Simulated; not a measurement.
**CH₃NO: inputs that go wrong**

3 inputs were typed for CH₃NO. Each is run as it stands; the log then has to tell whether the result can be used.

Computed with an electronic-structure code, Gaussian basis. Level: the settings change from run to run.

### Step 1. The molecule

The geometry comes from an earlier relaxation with PBE0-D4 in a triple-zeta def2 set; it is a stationary point.

SMILES `CN=O`, 6 atoms, charge 0, spin multiplicity 1.

Atoms are counted from 1 here; the program's logs count them from 0.

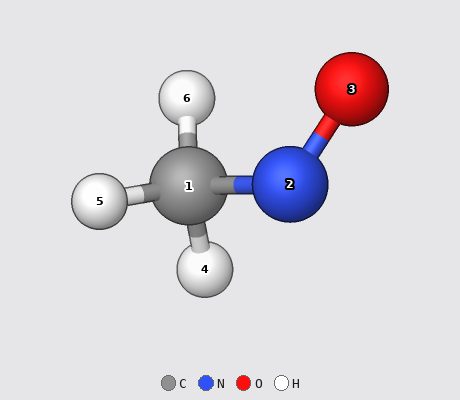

The structure; carbon grey, nitrogen blue, oxygen red, hydrogen white; atoms are numbered from 1 in the order of the file.

### Step 2. Try 1

Contents of in.yaml:

```yaml
crystal:
  periodic: [false, false, false]
  atoms:
    - {symbol: C, position_ang: [-0.193038, 0.347710, -0.271549]}
    - {symbol: N, position_ang: [-0.181380, -0.996925, 0.683194]}
    - {symbol: O, position_ang: [0.897257, -1.090927, 1.135200]}
    - {symbol: H, position_ang: [-0.459740, -0.037249, -1.286470]}
    - {symbol: H, position_ang: [-0.845332, 0.929561, 0.216419]}
    - {symbol: H, position_ang: [0.817747, 0.746849, -0.224277]}
basis:
  gaussian: {orbitals: def2-SVP}
magnetization: {spin_polarized: true, initial_magnetization: 2}
hamiltonian: {xc: {name: B2PLYP}}
relax: {f_tol: 0.0001, max_steps: 1}
output: {forces: true}
```

Command:

```console
$ dft run in.yaml --threads 4 --pin off --events-out ev --progress --plain --max-ram 10444MiB
```

The program printed:

```text
Functional definition: B2PLYP
  name "B2PLYP"
  cite "Grimme, J. Chem. Phys. 124, 034108 (2006) doi:10.1063/1.2148954"
  cite "Becke, Phys. Rev. A 38, 3098 (1988) doi:10.1103/PhysRevA.38.3098"
  cite "Lee, Yang & Parr, Phys. Rev. B 37, 785 (1988) doi:10.1103/PhysRevB.37.785"
  parameter a = 0.53
  parameter c = 0.27
  exchange = (1 - a)*b88_x + a*exact_x
  correlation = (1 - c)*lyp_c + c*(mp2_os + mp2_ss)
630 factors; integrals over basis functions are off by at most 3.4e-4 eV
mean field evaluation 1: about -4605.2805 eV, gradient 1.7e1 eV
mean field evaluation 2: about -4605.3651 eV, gradient 1.7e1 eV
mean field evaluation 4: about -4606.6378 eV, gradient 3.7e0 eV
mean field evaluation 8: about -4606.6981 eV, gradient 4.1e-1 eV
mean field evaluation 16: about -4606.7011 eV, gradient 9.6e-4 eV
mean field -4606.70107440 eV, -169.2931419501 hartree, gradient 1.8e-6 eV, S^2 2.013128; 0 other end points of the search recorded, 0 dependent functions left out
3 core orbitals not correlated: weight in the atoms' cores, before any rotation towards them, 1.000 or more for the frozen orbitals, at most 0.000 for the correlated occupied ones
reference -4606.70117856 eV, -169.2931457780 hartree; 10, 8 occupied and 44, 46 virtual orbitals, 630 factors
second order -15.16873209 eV of doubles, -0.00000000 eV of singles
the calculation of the forces begins
relax step   1: F+E_penalty+E_count = -4610.79663206 eV  Δ(F+E_penalty+E_count) = +0.000e0 eV  max|allowed force component| = 4.386e0 eV/Å  Δτ_max = 0.0000 Å  (38 SCF iters, accepted)
Error: geometry relaxation did not converge after 1 steps: max|allowed force component| = 4.39e0 eV/Å (threshold 1.0e-4). Raise `relax.max_steps` over both its present limit and 1, loosen `relax.f_tol`, or start from a geometry closer to equilibrium. Where this run's directory can be resumed (`checkpoint.write`), a resume goes on for up to `relax.max_steps` more
```

Run time: 1.3 s. Hardware: 4 threads of Arm Neoverse V2, shared host.

Diagnosis: It stopped unconverged. The relaxation is allowed too few steps for its threshold. The start was also shaken off the relaxed geometry, so there is far to go. It also asks for charge 0 and multiplicity 3, another species or state than the molecule above. To mend it, raise relax.max_steps, and set charge and spin to those of the species named.

### Step 3. Try 2

Contents of in.yaml:

```yaml
crystal:
  periodic: [false, false, false]
  atoms:
    - {symbol: C, position_ang: [-0.381372, 0.648878, -0.566692]}
    - {symbol: N, position_ang: [-0.205398, -2.046448, 1.203766]}
    - {symbol: O, position_ang: [2.112438, -2.395744, 2.384305]}
    - {symbol: H, position_ang: [-0.956965, -0.024857, -2.803448]}
    - {symbol: H, position_ang: [-2.237570, 1.920480, 0.285254]}
    - {symbol: H, position_ang: [1.668845, 1.897694, -0.503227]}
basis:
  gaussian: {orbitals: "6-31G*"}
hamiltonian: {xc: {name: B2PLYP}}
output: {forces: true}
```

The command is unchanged.

The program printed, cut to the lines that bear on the results:

```text
Functional definition: B2PLYP
  name "B2PLYP"
  cite "Grimme, J. Chem. Phys. 124, 034108 (2006) doi:10.1063/1.2148954"
  cite "Becke, Phys. Rev. A 38, 3098 (1988) doi:10.1103/PhysRevA.38.3098"
  cite "Lee, Yang & Parr, Phys. Rev. B 37, 785 (1988) doi:10.1103/PhysRevB.37.785"
[...]
511 factors; integrals over basis functions are off by at most 2.7e-4 eV
[...]
mean field -4581.78282195 eV, -168.3774130626 hartree, gradient 5.6e-6 eV, S^2 0.000000; 6 other end points of the search recorded, 0 dependent functions left out; unrestricted orbitals would lower it
3 core orbitals not correlated: weight in the atoms' cores, before any rotation towards them, 1.000 or more for the frozen orbitals, at most 0.000 for the correlated occupied ones
reference -4581.78300491 eV, -168.3774197864 hartree; 9, 9 occupied and 39, 39 virtual orbitals, 511 factors
second order -22.15439680 eV of doubles, -0.00000000 eV of singles
[...]
Total energy: -4587.76469205 eV, -168.5972427342 hartree
Atom 0 at    -0.381372     0.648878    -0.566692 Å, force    -0.242038     1.007230    -0.734799 eV/Å
Atom 1 at    -0.205398    -2.046448     1.203766 Å, force     1.280121     0.029772     0.511755 eV/Å
Atom 2 at     2.112438    -2.395744     2.384305 Å, force    -1.395128     0.307661    -0.771930 eV/Å
Atom 3 at    -0.956965    -0.024857    -2.803448 Å, force     0.447333     0.513790     1.696717 eV/Å
Atom 4 at    -2.237570     1.920480     0.285254 Å, force     1.417325    -0.959686    -0.642775 eV/Å
Atom 5 at     1.668845     1.897694    -0.503227 Å, force    -1.507612    -0.898767    -0.058968 eV/Å
Dipole moment:    -0.471318     0.510662    -0.516936 e Å
```

It took 1.2 s on 4 threads of Arm Neoverse V2, shared host.

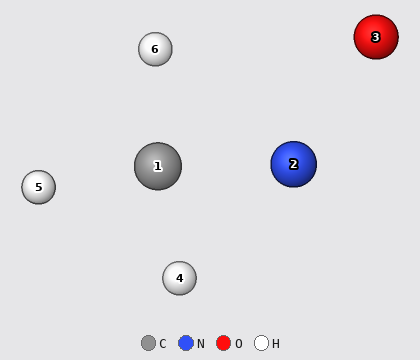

The geometry of this input.

What is wrong: It ended without an error, which proves nothing about the input. The geometry is stretched to more than twice its size. The shortest distance is 2.40 Å (C1–H6), against 1.09 Å in the relaxed molecule. Its energy is no property of the relaxed molecule. To mend it, use the relaxed coordinates.

### Step 4. Try 3

Contents of in.yaml:

```yaml
crystal:
  periodic: [false, false, false]
  atoms:
    - {symbol: C, position_ang: [-0.198547, 0.343435, -0.382809]}
    - {symbol: N, position_ang: [-0.101739, -0.807314, 0.615367]}
    - {symbol: O, position_ang: [1.110022, -0.877052, 1.201414]}
    - {symbol: H, position_ang: [-0.493298, -0.139136, -1.424704]}
    - {symbol: H, position_ang: [-1.114992, 0.899297, -0.018327]}
    - {symbol: H, position_ang: [0.609180, 0.753210, -0.106746]}
basis:
  gaussian: {orbitals: def2-TZVPD, nuclear_model: gaussian}
hamiltonian: {xc: {name: HF}}
correlation: {method: mp2, frozen_orbitals: {C: 9}}
```

Same command.

The program printed:

```text
Functional definition: HF
  name "HF"
  cite "Fock, Z. Phys. 61, 126 (1930) doi:10.1007/BF01340294"
  parent pbe
  exchange = exact_x
  correlation = 0
Error: "frozen_orbitals" has no count for N
```

Run time: 0.05 s. Hardware: 4 threads of Arm Neoverse V2, shared host.

What is wrong: Refused before any calculation. Frozen orbitals are typed for one element alone, and the program wants a count for each. Its coordinates are also moved off the relaxed structure. Cure: leave frozen_orbitals out, or give every element a count that its core really has.

### Step 5. How the tries ended

```csv
try,level,ended,cause,time
1,B2PLYP/def2-SVP,not converged,the relaxation is allowed too few steps for its threshold,1.3 s
2,B2PLYP/6-31G*,converged,the geometry is stretched to more than twice its size,1.2 s
3,MP2/def2-TZVPD,refused,"frozen orbitals are typed for one element alone, and the program wants a count for each",0.05 s
```

**Reading.** 1 not converged, 1 converged, 1 refused. A refusal costs next to no computing time. The dangerous case is the input that converges on a wrong geometry, charge, spin, basis or grid: often only a look at the input shows it.
